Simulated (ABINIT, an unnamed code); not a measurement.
# A GW chain in ABINIT: P2Ru (Pnnm), part 3 of 3

Wanted: ground state, empty states, screening and self-energy for P2Ru (Pnnm).

ABINIT 10.8.3; LDA and many-body steps on it, plane waves. Known limits of the many-body steps: not at the basis limit; no spin polarisation; d states lean on the start; no spin-orbit coupling; coarse k mesh.

So far. Step 3 (Bands along the symmetry lines): The gap is 0.461 eV, as in the run before at this level. Step 4 (Empty states on the mesh, 2×2×4 mesh, 113 bands): On this mesh the gap is 0.461 eV.

### 5. Screening, 2×2×4 mesh, 103 bands, screening to 119.7 eV

The RPA dielectric matrix is built and inverted for each q.

This step: RPA screening on LDA, plane waves, norm-conserving pseudopotentials.

Input file run.abi:

```
acell 3*1.0 Angstrom
rprim 
  5.116900000000 0.000000000000 0.000000000000
  0.000000000000 5.891500000000 0.000000000000
  0.000000000000 0.000000000000 2.870900000000
ntypat 2
znucl 15 44
natom 6
typat 1 1 1 1 2 2
xred 
  0.161700000000 0.372700000000 0.000000000000
  0.838300000000 0.627300000000 0.000000000000
  0.661700000000 0.127300000000 0.500000000000
  0.338300000000 0.872700000000 0.500000000000
  0.000000000000 -0.000000000000 0.000000000000
  0.500000000000 0.500000000000 0.500000000000
pp_dirpath "pseudos"
pseudos "P.upf, Ru.upf"
ecut 40
ngkpt 2 2 4
nshiftk 1
shiftk 0 0 0
kptopt 1
chksymbreak 0
istwfk *1
occopt 1
irdwfk 1
optdriver 3
nband 103
ecuteps 4.4
inclvkb 2
awtr 1
symchi 1
indata_prefix "in"
outdata_prefix "out"
tmpdata_prefix "tmp"
```

Run with:

```sh
$ OMP_NUM_THREADS=1 mpirun -n 8 abinit run.abi > log
```

Numbers of over 12 decimals in the logs are rounded to 6 here.

What it wrote:

```text
.Version 10.8.3 of ABINIT. v10.8.2 released Aug 2026.

 Symmetries : space group Pn n m (# 58); Bravais oP (primitive ortho.)
[... echo of the input left out ...]
== DATASET  1 ==================================================================
-   mpi_nproc: 8, omp_nthreads: 1 (-1 if OMP is not activated)

--- !DatasetInfo
iteration_state: {dtset: 1, }
dimensions: {natom: 6, nkpt: 12, mband: 103, nsppol: 1, nspinor: 1, nspden: 1, mpw: 7104, }
cutoff_energies: {ecut:  40.0, pawecutdg:  -1.0, }
electrons: {nelect:   5.20000000E+01, charge:   0.00000000E+00, occopt:   1.00000000E+00, tsmear:   1.00000000E-02, }

 SCREENING: Calculation of the susceptibility and dielectric matrices

 Based on a program developped by R.W. Godby, V. Olevano, G. Onida, and L. Reining.
 Incorporated in ABINIT by V. Olevano, G.-M. Rignanese, and M. Torrent.
.Using double precision arithmetic ; gwpc =  8

[... cell and pseudopotentials left out ...]
--------------------------------------------------------------------------------

 ==== K-mesh for the wavefunctions ====
 Number of points in the irreducible wedge :    12
[... list of points left out ...]
 Together with  8 symmetry operations and time-reversal symmetry
 yields    16 points in the full Brillouin Zone.

 ==== Q-mesh for the screening function ====
 Number of points in the irreducible wedge :    12
[... list of points left out ...]
 Together with  8 symmetry operations and time-reversal symmetry
 yields    16 points in the full Brillouin Zone.

 setmesh: FFT mesh size selected  =    48x   54x   30
          total number of points  =        77760

 vcoul_init : cutoff-mode = AUXILIARY_FUNCTION
 q-points for optical limit:   1
     1)      0.000010    0.000020    0.000030

- screening: taking advantage of time-reversal symmetry
- Maximum band index for partially occupied states nbvw = 26
- Remaining bands to be divided among processors   nbcw = 77
- Number of bands treated by each node ~9

 Number of electrons calculated from density =   52.0000; Expected =   52.0000
 average of density, n =  0.089034
 r_s =    1.3893
 omega_plasma =   28.7828 [eV]

 calculating chi0 at frequencies [eV] :
  1    0.000000E+00    0.000000E+00
  2    0.000000E+00    2.878283E+01

--------------------------------------------------------------------------------
  q-point number  1        q = ( 0.000000, 0.000000, 0.000000) [r.l.u.]
--------------------------------------------------------------------------------
[... chi0 elements left out ...]
 For q-point:  0.000010 0.000020 0.000030
  dielectric constant =  15.9565
  dielectric constant without local fields =  16.8786

  Average fulfillment of the sum rule on Im[epsilon] for q-point    1 :     57.57  [%]
[... wings left out ...]
  q-point number  2        q = ( 0.500000, 0.000000, 0.000000) [r.l.u.]
--------------------------------------------------------------------------------
[... chi0 elements left out ...]
  Average fulfillment of the sum rule on Im[epsilon] for q-point    2 :     66.31  [%]

 [... 10 further q-points ...]
```

Numbers from this step:

```
ε∞ with local fields, on this mesh, along the program's q direction : 15.96
the same without local fields                                       : 16.88
plasma frequency                                                    : 28.78 eV
plane waves in the screening matrix                                 : 267
```

Local fields lower ε∞ by 5 %. On a Γ-centred mesh this coarse the value itself is usually too large, while a short band sum pulls it down.

### 6. Self-energy, 2×2×4 mesh, 103 bands, screening to 119.7 eV

The self-energy is evaluated for the states that the input lists, and the levels follow from it, in one-shot runs by the linearised quasiparticle equation.

This step: G0W0 on LDA, plane waves, norm-conserving pseudopotentials.

run.abi: that of step 5 with these lines changed.

```diff
@@ -27,8 +27,19 @@
 irdwfk 1
-optdriver 3
+optdriver 4
 nband 103
+gwcalctyp 0
+ecutsigx 40
+symsigma 1
+nkptgw 3
+kptgw 
+  0.0000000000 0.5000000000 0.5000000000
+  0.0000000000 0.0000000000 0.2500000000
+  0.0000000000 0.0000000000 0.0000000000
+bdgw 
+  25 28
+  25 28
+  25 28
 ecuteps 4.4
-inclvkb 2
-awtr 1
-symchi 1
+irdscr 1
+ppmodel 1
 indata_prefix "in"
```

What it wrote:

```text
.Version 10.8.3 of ABINIT. v10.8.2 released Aug 2026.

 Symmetries : space group Pn n m (# 58); Bravais oP (primitive ortho.)
[... echo of the input left out ...]
== DATASET  1 ==================================================================
-   mpi_nproc: 8, omp_nthreads: 1 (-1 if OMP is not activated)

--- !DatasetInfo
iteration_state: {dtset: 1, }
dimensions: {natom: 6, nkpt: 12, mband: 103, nsppol: 1, nspinor: 1, nspden: 1, mpw: 7104, }
cutoff_energies: {ecut:  40.0, pawecutdg:  -1.0, }
electrons: {nelect:   5.20000000E+01, charge:   0.00000000E+00, occopt:   1.00000000E+00, tsmear:   1.00000000E-02, }

 SIGMA: Calculation of the GW corrections

 Based on a program developped by R.W. Godby, V. Olevano, G. Onida, and L. Reining.
 Incorporated in ABINIT by V. Olevano, G.-M. Rignanese, and M. Torrent.
.Using double precision arithmetic ; gwpc =  8

[... cell and pseudopotentials left out ...]
--------------------------------------------------------------------------------

 ==== K-mesh for the wavefunctions ====
 Number of points in the irreducible wedge :    12
[... list of points left out ...]
 Together with  8 symmetry operations and time-reversal symmetry
 yields    16 points in the full Brillouin Zone.

 ==== Q-mesh for screening function ====
 Number of points in the irreducible wedge :    12
[... list of points left out ...]
 Together with  8 symmetry operations and time-reversal symmetry
 yields    16 points in the full Brillouin Zone.

 vcoul_init : cutoff-mode = AUXILIARY_FUNCTION
 q-points for optical limit:   1
     1)      0.000010    0.000020    0.000030
 setmesh: FFT mesh size selected  =    60x   64x   32
          total number of points  =       122880

 Number of electrons calculated from density =   52.0000; Expected =   52.0000
 average of density, n =  0.089034
 r_s =    1.3893
 omega_plasma =   28.7828 [eV]

 === KS Band Gaps ===
  >>>> For spin  1
   Minimum direct gap =   1.3356 [eV], located at k-point      :   0.0000  0.5000  0.5000
   Fundamental gap    =   0.4606 [eV], Top of valence bands at :   0.0000  0.5000  0.5000
                                       Bottom of conduction at :   0.0000  0.0000  0.2500
 SIGMA fundamental parameters:
 PLASMON POLE MODEL  1
 number of plane-waves for SigmaX                 7043
 number of plane-waves for SigmaC and W            267
 number of plane-waves for wavefunctions          7043
 number of bands                                   103
 number of independent spin polarizations            1
 number of spinorial components                      1
 number of k-points in IBZ                          12
 number of q-points in IBZ                          12
 number of symmetry operations                       8
 number of k-points in BZ                           16
 number of q-points in BZ                           16
 number of frequencies for dSigma/dE                 9
 frequency step for dSigma/dE [eV]                0.25
 number of omega for Sigma on real axis              0
 max omega for Sigma on real axis  [eV]           0.00
 zcut for avoiding poles [eV]                     0.10

 EPSILON^-1 parameters (SCR file):
 dimension of the eps^-1 matrix on file            267
 dimension of the eps^-1 matrix used               267
 number of plane-waves for wavefunctions          7043
 number of bands                                   103
 number of q-points in IBZ                          12
 number of frequencies                               2
 number of real frequencies                          1
 number of imag frequencies                          1

 matrix elements of self-energy operator (all in [eV])

 Perturbative Calculation

--- !SelfEnergy_ee
iteration_state: {dtset: 1, }
kpoint     : [   0.000,    0.500,    0.500, ]
spin       : 1
KS_gap     :    1.336
QP_gap     :    2.477
Delta_QP_KS:    1.142
data: !SigmaeeData |
     Band     E0 <VxcDFT>   SigX SigC(E0)      Z dSigC/dE  Sig(E)    E-E0       E
       25  10.503 -13.257 -15.037   1.836   0.798  -0.253 -13.212   0.044  10.547
       26  10.503 -13.257 -15.037   1.836   0.798  -0.253 -13.212   0.044  10.547
       27  11.838 -19.920 -15.490  -2.906   0.779  -0.285 -18.734   1.186  13.024
       28  11.838 -19.920 -15.490  -2.906   0.779  -0.285 -18.734   1.186  13.024

--- !SelfEnergy_ee
iteration_state: {dtset: 1, }
kpoint     : [   0.000,    0.000,    0.250, ]
spin       : 1
KS_gap     :    1.342
QP_gap     :    2.057
Delta_QP_KS:    0.715
data: !SigmaeeData |
     Band     E0 <VxcDFT>   SigX SigC(E0)      Z dSigC/dE  Sig(E)    E-E0       E
       25   9.444 -16.032 -18.031   2.591   0.788  -0.268 -15.565   0.467   9.911
       26   9.621 -14.832 -17.083   2.562   0.787  -0.271 -14.587   0.245   9.866
       27  10.963 -18.220 -14.983  -2.008   0.781  -0.280 -17.259   0.960  11.923
       28  11.306 -15.157 -11.323  -2.967   0.788  -0.269 -14.474   0.682  11.989

--- !SelfEnergy_ee
iteration_state: {dtset: 1, }
kpoint     : [   0.000,    0.000,    0.000, ]
spin       : 1
KS_gap     :    1.832
QP_gap     :    1.360
Delta_QP_KS:   -0.472
data: !SigmaeeData |
     Band     E0 <VxcDFT>   SigX SigC(E0)      Z dSigC/dE  Sig(E)    E-E0       E
       25   9.971 -20.317 -23.674   4.401   0.769  -0.300 -19.513   0.803  10.774
       26  10.237 -20.756 -24.103   4.429   0.769  -0.300 -19.924   0.833  11.070
       27  12.069 -12.398  -8.683  -3.260   0.793  -0.262 -12.037   0.361  12.429
       28  13.580 -12.538  -8.022  -4.014   0.786  -0.272 -12.143   0.395  13.974

== END DATASET(S) ==============================================================
================================================================================

 -outvars: echo values of variables after computation  --------
           etotal      0.0000000000E+00
            nband         103
             nkpt          12
          spgroup          58
 [... the other variables as echoed above ...]

 Calculation completed.
```

This step gave:

| Item | Value |
| --- | --- |
| G0W0 gap on the points computed | 0.8530 eV |
| starting gap on the mesh | 0.4607 eV |
| k of the valence top | 0, 0, 0 |
| k of the conduction bottom | 0, 0, 0.25 |
| Z at the valence top | 0.769 |
| Z at the conduction bottom | 0.781 |
| least direct G0W0 gap on the computed points | 1.359 eV |

The gap on the mesh goes from 0.46 eV to 0.85 eV, a correction of +0.39 eV.

Limits: finite bands, cutoff and mesh; no spin polarisation; d states lean on the start; no spin-orbit coupling; coarse k mesh. v1 is the top filled band, c1 the lowest empty one. The levels before and after the correction (eV, zero at the valence-band top of each column):

```tsv
	conduction bottom	valence top
Kohn-Sham	0.46	0.00
G0W0	0.85	0.00
```

```tsv
	level	energy (eV)
Kohn-Sham	(0 0 0.25) v2	-1.059
Kohn-Sham	(0 0 0.25) v1	-0.882
Kohn-Sham	(0 0 0.25) c1	0.461
Kohn-Sham	(0 0 0.25) c2	0.804
Kohn-Sham	Γ v2	-0.531
Kohn-Sham	Γ v1	-0.266
Kohn-Sham	Γ c1	1.566
Kohn-Sham	Γ c2	3.077
G0W0	(0 0 0.25) v2	-1.159
G0W0	(0 0 0.25) v1	-1.204
G0W0	(0 0 0.25) c1	0.853
G0W0	(0 0 0.25) c2	0.919
G0W0	Γ v2	-0.296
G0W0	Γ v1	0.000
G0W0	Γ c1	1.359
G0W0	Γ c2	2.904
```

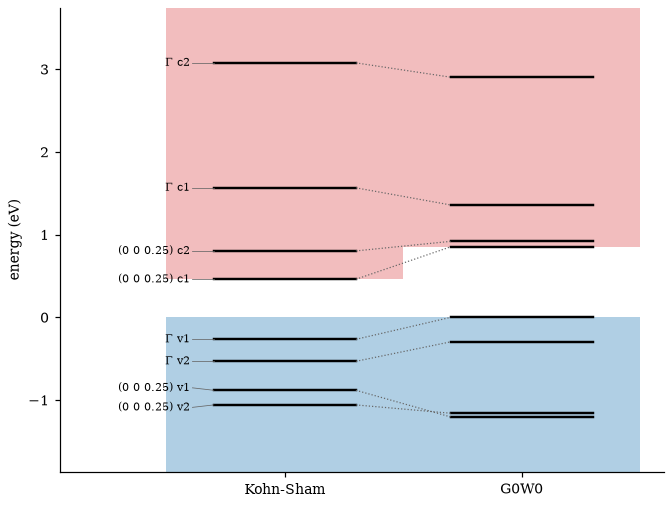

Levels before and after the correction. Shaded: valence and conduction bands.

### 8. Summary of results

| Quantity | Value |
| --- | --- |
| LDA gap | 0.46 eV, indirect |
| G0W0 gap on the mesh | 0.85 eV |
| GW settings | 2×2×4 mesh, 103 bands, screening to 119.7 eV, Godby-Needs plasmon pole |
| known limits | not at the basis limit; no spin polarisation; d states lean on the start; no spin-orbit coupling; coarse k mesh |

What this shows: G0W0 moves the gap on the mesh from 0.46 eV to 0.85 eV (+0.39 eV), with Z of 0.77 and 0.78 at the edges. Local fields lower the RPA ε∞ on this mesh from 16.88 to 15.96; a Γ-centred mesh this coarse tends to raise both, most where the direct gap is narrow, while a short band sum lowers them. Only 3 of the mesh's irreducible points were corrected, so a valley elsewhere could overtake. Bands and cutoff are finite, so the gap is not at the basis limit. The miss can reach some tenths of an eV and take either sign; the mesh is an error of its own. In the G0W0 run levels were corrected at 3 k points alone, so a gap called «on the mesh» is the least over those, and an edge elsewhere would be missed. The 2×2×4 mesh is coarse for this cell, which bears on the long-range parts of exchange and screening. The runs have no spin polarisation. For a closed low-spin shell that is the natural state; where a d or f shell is open it is a constraint, and the gap is then not the crystal's own. With d states at the gap, one-shot GW leans hard on its start. The many-body steps are scalar-relativistic: spin-orbit coupling is not in them.

[Paths, hosts, dates, memory and timing lines, banners, echoed tables and standing remarks are left out of the program output.]

[Logs are printed without paths, hosts, clocks, repeated set-up lines and the standing remarks that a program may print on its own settings, such as how far it seeks lower states.]

[Runs of the session that timed out or met a known fault of the program may be left out.]

[Hosts, paths, dates, database ids (printed as entryN), source tags and the programs' standing remarks are cut or masked in the printed files.]

[G0W0 gaps are taken among the corrected bands and points alone; a level outside them can change the order at an edge.]

[Where the unnamed code stands beside ABINIT at settings called matched, ABINIT's density can come from a denser mesh and the files from another edition; pairs whose starting gaps differed by over 0.03 eV were left out, so agreement reads better than it is.]
